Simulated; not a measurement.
# In2O3 (R-3c): G0W0 on DFT+U starts

Wanted: the sensitivity of G0W0 for In2O3 (R-3c) to the U on In d.

Method: G0W0 on a series of starts, plane waves, PAW.

**The experiments to reproduce.**

- Gap 3.08 eV: optical gap from linear extrapolation of the absorption edge; UV-visible absorption, Tauc-type extrapolation; powder (hydrothermally grown microspheres, annealed at 400 C) (“Fabrication and performance enhancement of an In2O3/BiVO4 heterojunction for N-butanol gas sensing applications”, 2024, pmc:11650617).

Report form: the programs' logs are mostly left out.

**1. The starting structure**

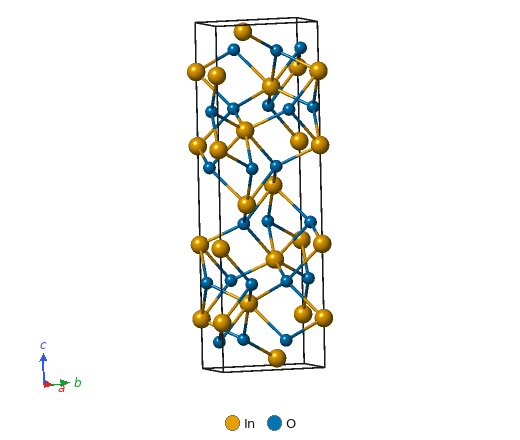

Start, viewed slightly off an axis; indium orange, oxygen blue. This picture shows the conventional cell, with its axes. Some periodic images of atoms are drawn too.

The cell and positions come from the Crystallography Open Database and are kept as given unless a step says otherwise. This is not the form that In2O3 usually takes at ambient conditions. The default PAW set here is soft_2. Its files were made with PBE.

**2. Start LDA**

G0W0 replaces the xc potential by the self-energy, built once from these orbitals. Only a window of levels is corrected, while the sums run over the empty bands that the input names.

This step: G0W0 on LDA, plane waves, PAW.

Contents of input.yaml:

```yaml
crystal:
  lattice:
    - [2.7435, 1.5839604635, 4.8366666667]
    - [-2.7435, 1.5839604635, 4.8366666667]
    - [0.0, -3.167920927, 4.8366666667]
  atoms:
    - { symbol: In, position: [0.35731, 0.35731, 0.35731] }
    - { symbol: In, position: [0.14269, 0.14269, 0.14269] }
    - { symbol: In, position: [0.64269, 0.64269, 0.64269] }
    - { symbol: In, position: [0.85731, 0.85731, 0.85731] }
    - { symbol: O, position: [0.548, 0.952, 0.25] }
    - { symbol: O, position: [0.25, 0.548, 0.952] }
    - { symbol: O, position: [0.952, 0.25, 0.548] }
    - { symbol: O, position: [0.452, 0.048, 0.75] }
    - { symbol: O, position: [0.75, 0.452, 0.048] }
    - { symbol: O, position: [0.048, 0.75, 0.452] }
kpoints:
  mp_grid: { grid: [4, 4, 4] }
hamiltonian:
  xc: lda
scf:
  occupations: { method: fixed }
gw:
  n_empty_bands: 526
  ecut_chi: 150.0
  qp_bands: [v3, c3]
  qp_kpoints: band_edges
  screening: { model: contour_deformation }
```

Started as:

```sh
$ dft run input.yaml --threads 3 --pin off --max-ram 92160MiB --backend cuda --events-out ev --progress --plain --runs-dir out --devices 1 --max-vram 13GiB  # rebuilt from the run's record
```

Run time: 2 min. Hardware: 1 × NVIDIA H100 80GB HBM3 (shared by 6 runs) with 3 threads of AMD EPYC 7R13 (Zen 3), shared host; peak memory 2.3 GiB.

This step gave:

```
bands summed                                 : 570
RPA ε∞ on this mesh (eigenvalues)            : 5.200, 5.336, 5.336
plane waves in the screening matrix          : 543
q-points in the mesh                         : 64
G0W0 gap on the mesh                         : 2.419 eV
k of the valence top                         : 0, 0, 0.25
k of the conduction bottom                   : 0, 0, 0
starting gap on the mesh                     : 1.184 eV
Z at the valence top                         : 0.7336
Z at the conduction bottom                   : 0.8122
least direct G0W0 gap on the computed points : 2.459 eV
```

The gap on the mesh goes from 1.18 eV to 2.42 eV, a correction of +1.24 eV. Between the two edge states, bare exchange in place of the xc potential would open the gap by 9.18 eV, and correlation takes back 7.94 eV.

**3. Start LDA+U(In-d,3)**

A Hubbard term shifts the chosen shell in the start, and with it the screening and the orbitals.

This step: G0W0 on LDA+U, plane waves, PAW.

input.yaml: that of step 2 with these lines changed.

```diff
@@ -20,2 +20,3 @@
   xc: lda
+  hubbard: { sites: [{ species: In, l: d, u_eff: 3.0 }] }
 scf:
```

It took 1.9 min on 1 × NVIDIA H100 80GB HBM3 (shared by 6 runs) with 3 threads; peak memory 2.3 GiB.

Numbers from this step:

```yaml
bands_summed: 570
rpa_eps_infinity_on_this_mesh_eigenvalues: 5.151, 5.284, 5.284
plane_waves_in_the_screening_matrix: 543
q_points_in_the_mesh: 64
g0w0_gap_on_the_mesh: 2.442 eV
k_of_the_valence_top: 0, 0, 0.25
k_of_the_conduction_bottom: 0, 0, 0
starting_gap_on_the_mesh: 1.220 eV
z_at_the_valence_top: 0.7336
z_at_the_conduction_bottom: 0.8130
least_direct_g0w0_gap_on_the_computed_points: 2.484 eV
```

Against the run with 4×4×4 mesh, 526 empty bands, screening to 150 eV on LDA, the gap moves by +0.02 eV, while the start moved by +0.04 eV.

**4. Start LDA+U(In-d,4)**

input.yaml: that of step 3 with these lines changed.

```diff
@@ -20,3 +20,3 @@
   xc: lda
-  hubbard: { sites: [{ species: In, l: d, u_eff: 3.0 }] }
+  hubbard: { sites: [{ species: In, l: d, u_eff: 4.0 }] }
 scf:
```

It took 88 s on 1 × NVIDIA H100 80GB HBM3 (shared by 6 runs) with 3 threads; peak memory 2.3 GiB.

This step gave:

```
bands summed                                 : 570
RPA ε∞ on this mesh (eigenvalues)            : 5.137, 5.269, 5.269
plane waves in the screening matrix          : 543
G0W0 gap on the mesh                         : 2.451 eV
k of the valence top                         : 0, 0, 0.25
k of the conduction bottom                   : 0, 0, 0
starting gap on the mesh                     : 1.231 eV
least direct G0W0 gap on the computed points : 2.494 eV
```

Against the run with 4×4×4 mesh, 526 empty bands, screening to 150 eV on LDA+U(In-d,3), the gap moves by +0.008 eV.

**5. Start LDA+U(In-d,10)**

input.yaml: that of step 4 with these lines changed.

```diff
@@ -20,3 +20,3 @@
   xc: lda
-  hubbard: { sites: [{ species: In, l: d, u_eff: 4.0 }] }
+  hubbard: { sites: [{ species: In, l: d, u_eff: 10.0 }] }
 scf:
```

Run time: 96 s. Hardware: 1 × NVIDIA H100 80GB HBM3 (shared by 6 runs) with 3 threads; peak memory 2.3 GiB.

This step gave:

- bands summed: 570
- RPA ε∞ on this mesh (eigenvalues): 5.067, 5.194, 5.194
- plane waves in the screening matrix: 543
- G0W0 gap on the mesh: 2.502 eV
- k of the valence top: 0, 0, 0.25
- k of the conduction bottom: 0, 0, 0
- starting gap on the mesh: 1.280 eV
- least direct G0W0 gap on the computed points: 2.561 eV

Against the run with 4×4×4 mesh, 526 empty bands, screening to 150 eV on LDA+U(In-d,4), the gap moves by +0.05 eV, while the start moved by +0.05 eV.

**6. The series**

All with 4×4×4 mesh, 526 empty bands, screening to 150 eV. Times are wall times on 1 × NVIDIA H100 80GB HBM3 (shared by 6 runs) with 3 threads of AMD EPYC 7R13 (Zen 3), shared host, good to a factor of about two.

| U on In d (eV) | starting gap (eV) | G0W0 gap (eV) | shift (eV) | mean RPA ε∞ | time |
| --- | --- | --- | --- | --- | --- |
| 0 | 1.18 | 2.42 | +1.24 | 5.29 | 2 min |
| 3 | 1.22 | 2.44 | +1.22 | 5.24 | 1.9 min |
| 4 | 1.23 | 2.45 | +1.22 | 5.23 | 88 s |
| 10 | 1.28 | 2.50 | +1.22 | 5.15 | 96 s |

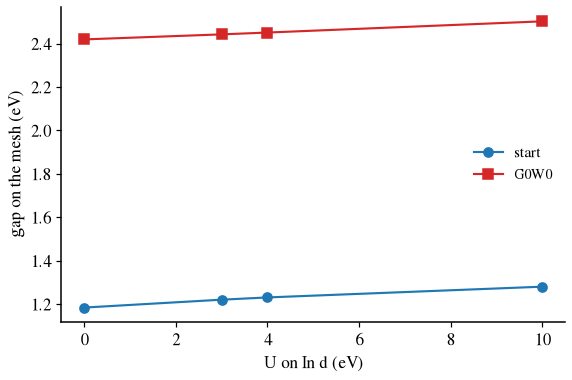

Starting and G0W0 gaps against the U on In d.

**7. Summary of results**

```yaml
lda: start 1.18 eV, G0W0 2.42 eV
lda_u_in_d_3: start 1.22 eV, G0W0 2.44 eV
lda_u_in_d_4: start 1.23 eV, G0W0 2.45 eV
lda_u_in_d_10: start 1.28 eV, G0W0 2.50 eV
known_limits: not at the basis limit; no spin-orbit coupling
```

From 0 to 10 eV the starting gap changes by +0.10 eV and the G0W0 gap by +0.08 eV, while the mean ε∞ goes from 5.29 to 5.15. The correction stays positive over the whole series, so no start here reproduces itself. Against experiment, by G0W0@LDA: the gap of 2.42 eV lies −0.66 eV from the measured 3.08 eV (optical, 2024). An exciton line or allowed optical edge lies below the quasiparticle gap by the binding energy; a forbidden edge can push the onset above it. The fundamental gap at the top of the series is 2.50 eV. These are gaps on a coarse mesh. The calculation has static nuclei and no excitons; a measured gap holds zero-point and thermal motion, which mostly lowers it. Against the values above the computed gap that would widen the miss. Too strong a screening could explain it: the start's gap is only 1.18 eV, and one shot does not repair that. Bands and cutoff are finite, so the gap is not at the basis limit. The miss can reach some tenths of an eV and take either sign; the mesh is an error of its own. The many-body steps are scalar-relativistic: spin-orbit coupling is not in them.

[Paths, hosts, dates, memory and timing lines, banners, echoed tables and standing remarks are left out of the program output.]

[Logs are printed without paths, hosts, clocks, repeated set-up lines and the standing remarks that a program may print on its own settings, such as how far it seeks lower states.]

[Runs of the session that timed out or met a known fault of the program may be left out.]

[Cells called generated may have been cut or substituted from an entry of the Crystallography Open Database or the Materials Project.]

[Hosts, paths, dates, database ids (printed as entryN), source tags and the programs' standing remarks are cut or masked in the printed files.]
